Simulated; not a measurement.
# How ZnSe absorbs light

Stilleite (ZnSe), cubic, space group F4̄3m (No. 216); a = 5.668 Å. The program computed the response with PBE and spin–orbit coupling, for independent particles, on a mesh of 8 × 8 × 8 k-points, with Gaussian lines of 0.17 eV full width. The curve follows from the dielectric function.

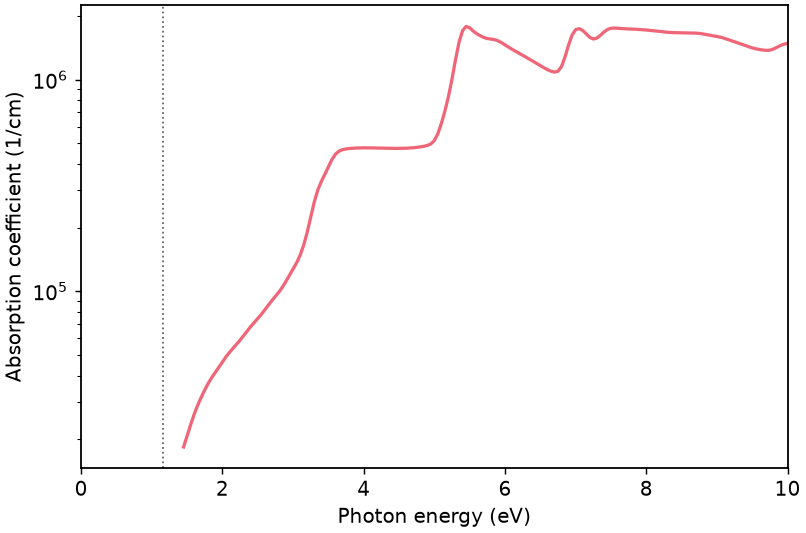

The dotted line marks the smallest vertical gap on the mesh, 1.16 eV. The absorption curve is drawn from 1.4 eV on, since nearer the gap the width of the lines shapes it. At 2.5 eV the coefficient is 74000 per cm, so the intensity falls to 1/e within 135 nm.

Weak waves in the curves can still stem from the k-mesh. Excitons are missing, so measured absorption is stronger near its onset. Local fields are left out too. The gap of PBE is as a rule too small: direct transitions that show just above it here may need more energy in the real crystal.

Cost of the run (SCF and optical response, PBE, spin-orbit, ZnSe, 2 atoms, k-mesh 7×7×7, cutoff 420 eV, dense mesh 8×8×8): 51 s of wall time on 4 threads of Arm Neoverse V1, shared host.
